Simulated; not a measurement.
## Single-point calculation of Hf20N20O7 (part 1 of 2)

The run: single-point calculation of Hf20N20O7 (defect cell, 47 atoms in the cell). Method and program: DFT PBE, scalar-relativistic, plane waves, PAW, spin-polarised.

The structure derives from a Materials Project entry.

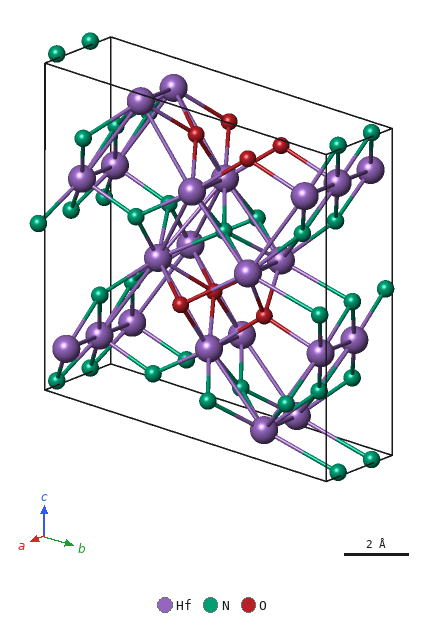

**Figure 1.** The structure as given in the input (ball-and-stick view of the cell of the calculation, seen slightly off an axis). An atom can appear more than once, as a periodic image.

The input:
```yaml
crystal:
  lattice:
    - [0.0, -6.138284, 0.0]
    - [2.680269, 1.534571, 8.822701]
    - [-10.359552, 0.0, 0.0]
  atoms:
    - { symbol: Hf, position: [0.0196639782, 0.0804965606, 0.1500793166] }
    - { symbol: Hf, position: [0.2695851373, 0.0776295075, 0.6501799891] }
    - { symbol: Hf, position: [0.5209202497, 0.0815533128, 0.1510020021] }
    - { symbol: Hf, position: [0.7688498911, 0.0775390585, 0.6496454693] }
    - { symbol: Hf, position: [0.1754052122, 0.7024000807, 0.0510353478] }
    - { symbol: Hf, position: [0.4267949294, 0.7045364747, 0.5475464254], spin: 0.2 }
    - { symbol: Hf, position: [0.675483261, 0.70288349, 0.0481043784] }
    - { symbol: Hf, position: [0.9253469981, 0.7039132603, 0.5477205281], spin: 0.2 }
    - { symbol: Hf, position: [0.0748359423, 0.3007842944, 0.4545304779] }
    - { symbol: Hf, position: [0.3255796065, 0.2994277924, 0.9540337807] }
    - { symbol: Hf, position: [0.5762053829, 0.3026543971, 0.4549005053] }
    - { symbol: Hf, position: [0.8247736378, 0.2997595113, 0.9533717352] }
    - { symbol: Hf, position: [0.2296904591, 0.9193751684, 0.3487218566], spin: 0.2 }
    - { symbol: Hf, position: [0.4796537643, 0.9182938916, 0.8489071117] }
    - { symbol: Hf, position: [0.7286340088, 0.9163597452, 0.3472081179] }
    - { symbol: Hf, position: [0.9792814694, 0.9184894365, 0.8484633703] }
    - { symbol: Hf, position: [0.1239222157, 0.4948417373, 0.2365218106], spin: 0.2 }
    - { symbol: Hf, position: [0.3732450407, 0.493006634, 0.7344692781] }
    - { symbol: Hf, position: [0.6241118384, 0.4950939015, 0.2348096469] }
    - { symbol: Hf, position: [0.8734048677, 0.4933698693, 0.7348122382] }
    - { symbol: "N", position: [0.2460317902, 0.9844919706, 0.0025833783] }
    - { symbol: "N", position: [0.4913719456, 0.9737975214, 0.5023542281] }
    - { symbol: "N", position: [0.7457985857, 0.9827166566, 0.0029620662] }
    - { symbol: "N", position: [0.9956070977, 0.975703613, 0.5021559146] }
    - { symbol: "N", position: [0.0357582394, 0.1443500373, 0.8129626958] }
    - { symbol: "N", position: [0.5362857984, 0.1440863286, 0.8116108854] }
    - { symbol: "N", position: [0.2861625222, 0.1439037541, 0.3137938181] }
    - { symbol: "N", position: [0.7862255203, 0.145038066, 0.3134303994] }
    - { symbol: "N", position: [0.2119298521, 0.8484197639, 0.6917821612] }
    - { symbol: "N", position: [0.712112782, 0.8478904342, 0.6933142255] }
    - { symbol: "N", position: [0.4630419909, 0.8488786814, 0.1913083404] }
    - { symbol: "N", position: [0.9616911897, 0.8488261047, 0.1917104995] }
    - { symbol: "N", position: [0.1380999233, 0.5523299968, 0.6117832054] }
    - { symbol: "N", position: [0.6376544636, 0.5517569116, 0.6122812553] }
    - { symbol: "N", position: [0.3880636698, 0.5530500708, 0.1122177581] }
    - { symbol: "N", position: [0.8887354065, 0.5533681116, 0.1124596139] }
    - { symbol: "N", position: [0.0710116027, 0.2853390441, 0.0979246409] }
    - { symbol: "N", position: [0.3202397178, 0.2817486874, 0.594627067] }
    - { symbol: "N", position: [0.5711849788, 0.2839174133, 0.0949555738] }
    - { symbol: "N", position: [0.8201381192, 0.2814251577, 0.5946745204] }
    - { symbol: O, position: [0.4240571064, 0.7045310671, 0.8988583977] }
    - { symbol: O, position: [0.6765656869, 0.7041150771, 0.3977390215] }
    - { symbol: O, position: [0.9281600856, 0.7044396881, 0.8989615963] }
    - { symbol: O, position: [0.111495523, 0.4464866492, 0.874495757] }
    - { symbol: O, position: [0.6117689921, 0.4465505281, 0.8755703562] }
    - { symbol: O, position: [0.3584950635, 0.4508608241, 0.3756989328] }
    - { symbol: O, position: [0.8671714441, 0.4514176617, 0.376550437] }
magnetization:
  spin_polarized: true
basis:
  ecutwfc: 420
  fft_grid_basis: typed
kpoints:
  mp_grid: { grid: [2, 2, 1] }
hamiltonian:
  xc: pbe
  pseudopotentials: { kind: paw }
scf:
  occupations: { method: gaussian, width: 0.05 }
output:
  forces: true
  stress: false
  eigenvalues: true
  bader: true
  write_density: true
  volumetric_format: npy
  populations: true
```

Launch command:
```bash
dft run input.yaml --threads 4 --pin off --max-ram 10240MiB --backend cpu --events-out ev --progress --plain --runs-dir out
```

The program's output:
```
Engine: dft, aarch64-unknown-linux-gnu
Pseudopotentials: kind: paw
Pseudopotential: Hf, paw, valence charge 26, recommended cutoff 420 eV (normal), Hf.paw
Pseudopotential: N, paw, valence charge 5, recommended cutoff 420 eV (normal), N.paw
Pseudopotential: O, paw, valence charge 6, recommended cutoff 420 eV (normal), O.paw
Functional definition: PBE
  parameter kappa = 0.804
  parameter beta = 0.06672455060314922
  exchange = pbe_x(kappa = kappa, mu = beta*pi^2/3)
  correlation = pbe_c(beta = beta)
Crystal: 47 atoms, lattice volume = 561.034 Å³
Basis set: ecut = 420 eV, 10957 PW (Γ), exchange–correlation on 90×128×144 points (8 copies of the dense FFT grid, shifted against one another)
Bands: 398, of which v1, the nominal top of the filled ones, is band 331 counted from 1 (330 counted from 0)
Symmetry: 1 space group operations
Space group: P1 (ITA 1), of the structure as read, at distance tolerance 8.2e-5 Å
Magnetic group: BNS 1.1 (UNI 1), of the structure as read, at distance tolerance 8.2e-5 Å
k-points: 4
Non-local potential: Hf, projectors of the file, l = 0: 3, l = 1: 2, l = 2: 2, l = 3: 3
Non-local potential: N, projectors of the file, l = 0: 2, l = 1: 2, l = 2: 1
Non-local potential: O, projectors of the file, l = 0: 2, l = 1: 2, l = 2: 1
PAW form: soft (Blöchl's): semilocal exchange-correlation on the pseudo side does not see the compensation charge
PAW one-centre angular grid: Hf, 590 points (default); XC on 64 Gauss nodes
PAW one-centre angular grid: N, 110 points (default); XC on 64 Gauss nodes
PAW one-centre angular grid: O, 110 points (default); XC on 64 Gauss nodes
Initial density: superposition of atomic densities (chi_scale 0.1, normalization cell, long waves kept (reshape's long-wave potential 0.83 eV rms))
Starting moments: Σ|m| = 0.8 μB on 4 of 47 sites
Initial wavefunctions: pseudopotential atomic-orbital guess
Functional: x = pbe(κ = 0.804, μ = 0.2195149727645171), c = pbe(β = 0.06672455060314922)
SCF iter   1: F=—  HF=-326187.846403 eV  |F-HF|=—  |Δ(HF+E_count)|=         —  Δρ=7.58e-2 (↑7.55e-2 ↓7.58e-2)  dr2=3.53e2  dr2_m=1.48e-2  M=0.079 μB ∫|m|=0.157 μB  β_m=0.30  ethr=3.10e-3  ⟨swp⟩=5.0  Hψ=9185  notcnv=0  defer=193
Mixer restart at iter 1: flushing history
preconditioner: auto → Kerker (q_TF=auto, 2.805 Å⁻¹)  [metal: Δε(μ)=0.030 eV  Ē_g=17.935 eV  σ=0.050 eV  W_gap=0.32  n_scr=222 (ndim 8)  ℏωp=39.1 eV  f_vac=0.000  D(μ)=22.45/eV (n_scr^D=178)]
spin=Collinear: Kerker preconditioning applied to the charge; magnetization (m = ρ↑ − ρ↓) channel mixes plain (no charge-response kernel on spin).
SCF iter   2: F=—  HF=-326167.188529 eV  |F-HF|=—  |Δ(HF+E_count)|=    2.07e1  Δρ=3.07e-2 (↑3.05e-2 ↓3.07e-2)  dr2=7.79e1  dr2_m=7.50e-3  M=0.093 μB ∫|m|=0.158 μB  β_m=0.35  ethr=3.10e-3  ⟨swp⟩=2.2  Hψ=5731  notcnv=0  defer=480
SCF iter   3: F=—  HF=-326161.294531 eV  |F-HF|=—  |Δ(HF+E_count)|=    5.89e0  Δρ=1.96e-2 (↑1.95e-2 ↓1.96e-2)  dr2=4.64e1  dr2_m=2.26e-3  M=0.109 μB ∫|m|=0.148 μB  β_m=0.46  ethr=3.10e-3  ⟨swp⟩=2.0  Hψ=3768  notcnv=0  defer=476
SCF iter   4: F=—  HF=-326155.849221 eV  |F-HF|=—  |Δ(HF+E_count)|=    5.45e0  Δρ=1.00e-2 (↑9.98e-3 ↓1.00e-2)  dr2=1.67e1  dr2_m=1.34e-4  M=0.048 μB ∫|m|=0.075 μB  β_m=0.54  ethr=3.10e-3  ⟨swp⟩=2.0  Hψ=3492  notcnv=0  defer=476
SCF iter   5: F=—  HF=-326153.487934 eV  |F-HF|=—  |Δ(HF+E_count)|=    2.36e0  Δρ=6.82e-3 (↑6.81e-3 ↓6.82e-3)  dr2=4.22e0  dr2_m=2.75e-4  M=0.004 μB ∫|m|=0.031 μB  β_m=0.63  ethr=2.53e-3  ⟨swp⟩=2.5  Hψ=3734  notcnv=0  defer=472
SCF iter   6: F=—  HF=-326153.038446 eV  |F-HF|=—  |Δ(HF+E_count)|=   4.49e-1  Δρ=4.15e-3 (↑4.13e-3 ↓4.15e-3)  dr2=1.30e0  dr2_m=4.49e-5  M=-0.001 μB ∫|m|=0.015 μB  β_m=0.70  ethr=6.38e-4  ⟨swp⟩=2.2  Hψ=3260  notcnv=0  defer=472
SCF iter   7: F=—  HF=-326152.837119 eV  |F-HF|=—  |Δ(HF+E_count)|=   2.01e-1  Δρ=1.76e-3 (↑1.76e-3 ↓1.75e-3)  dr2=2.59e-1  dr2_m=7.57e-6  M=-0.001 μB ∫|m|=0.005 μB  β_m=0.68  ethr=1.96e-4  ⟨swp⟩=2.2  Hψ=5165  notcnv=0  defer=472
SCF iter   8: F=—  HF=-326152.814551 eV  |F-HF|=—  |Δ(HF+E_count)|=   2.26e-2  Δρ=1.09e-3 (↑1.09e-3 ↓1.09e-3)  dr2=1.10e-1  dr2_m=2.89e-6  M=-0.001 μB ∫|m|=0.004 μB  β_m=0.67  ethr=3.91e-5  ⟨swp⟩=2.0  Hψ=5562  notcnv=0  defer=478
preconditioner: auto → Resta (q_TF=auto, 2.805 Å⁻¹)  ε∞=5.9  [insulator: Δε(μ)=0.075 eV  Ē_g=17.659 eV  σ=0.050 eV  W_gap=0.71  n_scr=222 (ndim 8)  ℏωp=39.1 eV  f_vac=0.006  D(μ)=6.45/eV (n_scr^D=32)  ε∞_Penn≈5.9]
spin=Collinear: Resta preconditioning applied to the charge; magnetization (m = ρ↑ − ρ↓) channel mixes plain (no charge-response kernel on spin).
SCF iter   9: F=—  HF=-326152.803666 eV  |F-HF|=—  |Δ(HF+E_count)|=   1.09e-2  Δρ=5.95e-4 (↑5.95e-4 ↓5.95e-4)  dr2=1.48e-2  dr2_m=4.39e-7  M=-0.001 μB ∫|m|=0.002 μB  β_m=0.76  ethr=1.66e-5  ⟨swp⟩=2.0  Hψ=5778  notcnv=0  defer=478
SCF iter  10: F=—  HF=-326152.801020 eV  |F-HF|=—  |Δ(HF+E_count)|=   2.65e-3  Δρ=3.48e-4 (↑3.48e-4 ↓3.47e-4)  dr2=2.63e-3  dr2_m=3.86e-8  M=-0.000 μB ∫|m|=0.001 μB  β_m=0.69  ethr=2.24e-6  ⟨swp⟩=2.0  Hψ=5190  notcnv=0  defer=478
SCF iter  11: F=—  HF=-326152.800880 eV  |F-HF|=—  |Δ(HF+E_count)|=   1.40e-4  Δρ=1.16e-4 (↑1.15e-4 ↓1.16e-4)  dr2=4.39e-4  dr2_m=1.30e-8  M=-0.000 μB ∫|m|=0.001 μB  β_m=0.73  ethr=3.98e-7  ⟨swp⟩=2.0  Hψ=5712  notcnv=0  defer=478
SCF iter  12: F=—  HF=-326152.800947 eV  |F-HF|=—  |Δ(HF+E_count)|=   6.72e-5  Δρ=6.16e-5 (↑6.16e-5 ↓6.16e-5)  dr2=7.33e-5  dr2_m=8.15e-9  M=-0.000 μB ∫|m|=0.000 μB  β_m=0.85  ethr=6.63e-8  ⟨swp⟩=2.0  Hψ=5712  notcnv=0  defer=478
SCF iter  13: F=—  HF=-326152.800939 eV  |F-HF|=—  |Δ(HF+E_count)|=   8.38e-6  Δρ=3.51e-5 (↑3.51e-5 ↓3.50e-5)  dr2=2.61e-5  dr2_m=9.53e-10  M=-0.000 μB ∫|m|=0.000 μB  β_m=0.74  ethr=1.11e-8  ⟨swp⟩=2.0  Hψ=5280  notcnv=0  defer=478
SCF iter  14: F=—  HF=-326152.800933 eV  |F-HF|=—  |Δ(HF+E_count)|=   5.83e-6  Δρ=8.37e-6 (↑8.37e-6 ↓8.35e-6)  dr2=2.13e-6  dr2_m=2.18e-10  M=-0.000 μB ∫|m|=0.000 μB  β_m=0.75  ethr=3.94e-9  ⟨swp⟩=2.0  Hψ=5800  notcnv=0  defer=478
SCF iter  15: F=—  HF=-326152.800933 eV  |F-HF|=—  |Δ(HF+E_count)|=   3.59e-7  Δρ=5.43e-6 (↑5.41e-6 ↓5.43e-6)  dr2=5.82e-7  dr2_m=5.45e-11  M=-0.000 μB ∫|m|=0.000 μB  β_m=0.67  ethr=3.22e-10  ⟨swp⟩=2.0  Hψ=5810  notcnv=0  defer=478
SCF iter  16: F=—  HF=-326152.800933 eV  |F-HF|=—  |Δ(HF+E_count)|=   1.15e-7  Δρ=2.40e-6 (↑2.40e-6 ↓2.39e-6)  dr2=1.23e-7  dr2_m=2.93e-11  M=-0.000 μB ∫|m|=0.000 μB  β_m=0.64  ethr=8.78e-11  ⟨swp⟩=2.0  Hψ=5832  notcnv=0  defer=478
SCF iter  17: F=-326152.800933 eV  HF=-326152.800933 eV  |F-HF|=9.31e-9  |Δ(HF+E_count)|=   6.00e-9  Δρ=1.11e-6 (↑1.11e-6 ↓1.11e-6)  dr2=3.65e-8  dr2_m=9.18e-12  M=-0.000 μB ∫|m|=0.000 μB  ethr=1.51e-11  ⟨swp⟩=12.8  Hψ=15776  notcnv=0
SCF 1 converged in 17 iterations: F = -326152.800933 eV  dr2 = 3.65e-8
  greatest PAW one-centre occupation: 0.999 electrons in one spin orbital (limit 2), on the Hf atom at site 1 (counted from 0), in its partial waves of l = 0
```

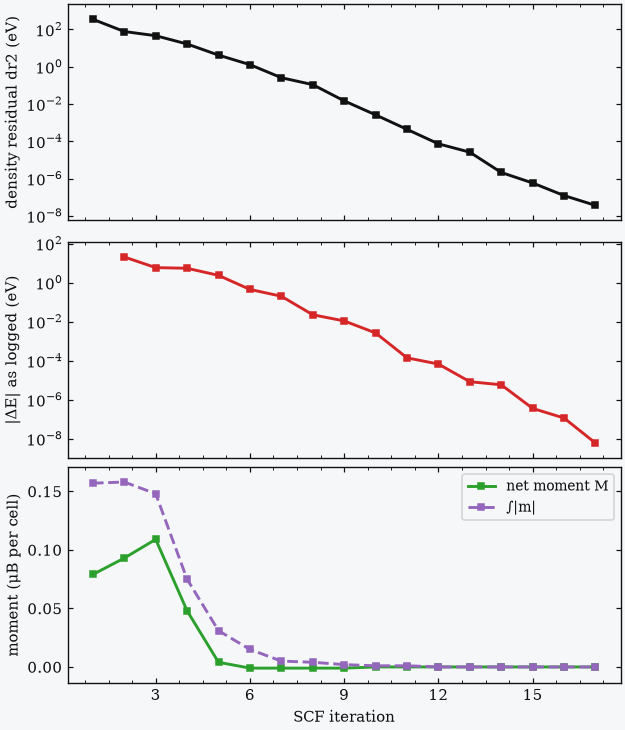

**Figure 2.** Convergence of the self-consistent field: density residual dr2, size of the energy change and magnetic moment against the SCF iteration. The residual falls at every step. The net moment goes from 0.1 to 0.0 μB per cell, and ∫|m| falls to zero.

```
WARN: the starting moments were not kept: the SCF closed with an absolute magnetisation of 2.6e-5 μB, where they sum to 0.8 μB in size (4 sites). That is at most 0.1 of that sum. Measured as dr2_m measures the in/out step, that magnetisation stands 1.0e-11 eV from none, at or under the dr2_threshold of 1.0e-7 eV: it is no larger than a step whose dr2_m would equal this threshold. The system may hold no moment; this SCF shows only that its start led to no more than that. To try another start: raise the starting moments (crystal.atoms[].spin, magnetization.per_species, magnetization.initial_magnetization, or on a non-collinear deck that types none of these the spinor_matrix: blocks that start its atoms; where the total moment is fixed, keep their sum and leave initial_magnetization as it is; typed ones take the place of any that the run laid by itself, positive ones on a crystal's lanthanoids without a Hubbard term where scf.initial_density.shell_occupations: [] is typed) or, if the notice of its spin-set hold's release reads "site moments contracting" or "site moments show no strong build", lengthen the hold (scf.mixing.spin_hold: { on: { confirm: 4 } }). Each may lead to a state that holds a moment. A second SCF, from the converged charge density, with the starting moments and any scf.initial_density.shell_occupations laid on it anew, would have followed, and was not run: the deck does not ask for one (magnetization.retry_lost_moments is false, the default). To let it run, set magnetization.retry_lost_moments: true and run the deck again, where that key's refused combinations let it; where memory then withholds it, that run's warning says so.
SCF converged after 17 iterations
Magnetization: -0.0000 μB (331.0000 up, 331.0000 down)
Absolute magnetization: 0.0000 μB (∫|ρ↑−ρ↓|, with the PAW one-centre terms)
Spin contamination: 0.0000 ħ² per cell (⟨S²⟩ above its minimum at these occupations)
Per-site moments (μB) at R_I (Å): [(-7.415919191471133e-8, 0.8704481222373921), (-1.178317819582197e-7, 0.8753759917030276), (-2.5842820239916195e-7, 0.8700516444667977), (-9.485489219823861e-8, 0.8732060970883188), (3.193933920118968e-8, 0.9049011051409128), (-2.9527611123172424e-7, 0.8997413048040195), (-7.210748648063793e-7, 0.9031810300223186), (-1.4417397161083212e-7, 0.8989043263239932), (1.0311668495600883e-8, 0.8887984694432343), (-3.9549949369959387e-7, 0.8864702600508816), (-7.211968870857027e-7, 0.888591130407457), (-2.0956297735613207e-7, 0.8890448576740064), (-1.875858000653613e-7, 0.8882484637338212), (-1.5030693458216574e-7, 0.8943082382446992), (-2.321140046348462e-7, 0.8942586586023795), (-9.055268326897665e-8, 0.8950058027620985), (-1.565192420318155e-7, 0.8434475462297688), (-3.070215350319088e-7, 0.8506664180481807), (-6.574832514253785e-7, 0.8504586741330611), (-1.679087261072102e-7, 0.8531412403408675), (8.14916143132373e-8, 0.8936999261149591), (-1.8349208715481548e-7, 0.8884930163837518), (1.3158179779814313e-7, 0.8924548143113933), (-1.236145597041891e-7, 0.8882484637338212), (9.968347101866736e-8, 0.914769651657154), (9.249769113090922e-8, 0.9161810371241094), (7.305629565487376e-8, 0.9086950553869213), (1.4370925157435292e-7, 0.9173580081925496), (-6.296200847885681e-8, 0.9037811982806443), (-1.3349706234850115e-7, 0.8985207725818449), (-8.725593325781604e-9, 0.8982876102795964), (1.1656961531769053e-7, 0.8993399330010643), (-2.787263016899608e-7, 0.8917277034406061), (7.355024316285154e-8, 0.888941664437008), (1.9820100646204206e-7, 0.8902814978231421), (4.6548587606943906e-8, 0.8892366475700094), (-3.136519595053272e-8, 0.8434475462297688), (1.6652117618485447e-7, 0.8506664180481807), (2.5431048276415216e-7, 0.8504586741330611), (1.002887035208669e-7, 0.8531412403408675), (1.879913589476833e-8, 0.8986485914395208), (1.3156317580383662e-7, 0.8916489869223576), (-1.3117113960890576e-8, 0.8995629019885362), (-5.247697922172611e-9, 0.921999392882819), (1.9486057110602422e-7, 0.9253506129294095), (-2.2102120371263034e-8, 0.9089393181592614), (-7.747991951733126e-8, 0.9112927469573416)]
Free energy (F): -326152.800933 eV
Harris-Foulkes:  -326152.800933 eV  (|F-HF|=9.31e-9)
Internal energy: -326152.792573 eV  (E = F + TS)
E sigma→0 (E₀):  -326152.796753 eV
Entropy (-TS):   -0.008360 eV (-0.178 meV/atom)
Fermi energy:    19.939752 eV
--- Per-component energies (eV) ---
  E_band       = 1659.553620
  E_kinetic    = 12293.648226
  E_local      = -106962.380161  (includes V_loc(G=0)·N_el)
  E_nonlocal   = -23622.320639
  E_hartree    = 49817.220601
  E_xc         = -7731.464162
  E_vxc        = -7528.972560  (∫ρ·V_xc dr)
  E_paw        = -142198.283954  (= ΣΔE_a)
  E_vpaw       = 27845.118803  (= ΣTr[D̂ρ^β])
  E_aug_tail   = 0.019016  (compensation charges beyond the density's cutoff)
  E_ewald      = -107749.231500
  E_smearing   = -0.008360  (= −TS)
  E_closure    = 0.000000  (closes the sum)
  Σ components = -326152.800933   (vs F -326152.800933, Δ=0.00e0)
```

Run time: a run of the calculation behind this (47 atoms in its input) took 3.3 min of wall time on 4 threads of Arm Neoverse V2, with a peak memory of 4.2 GiB. The host was shared, and the program was a development build.
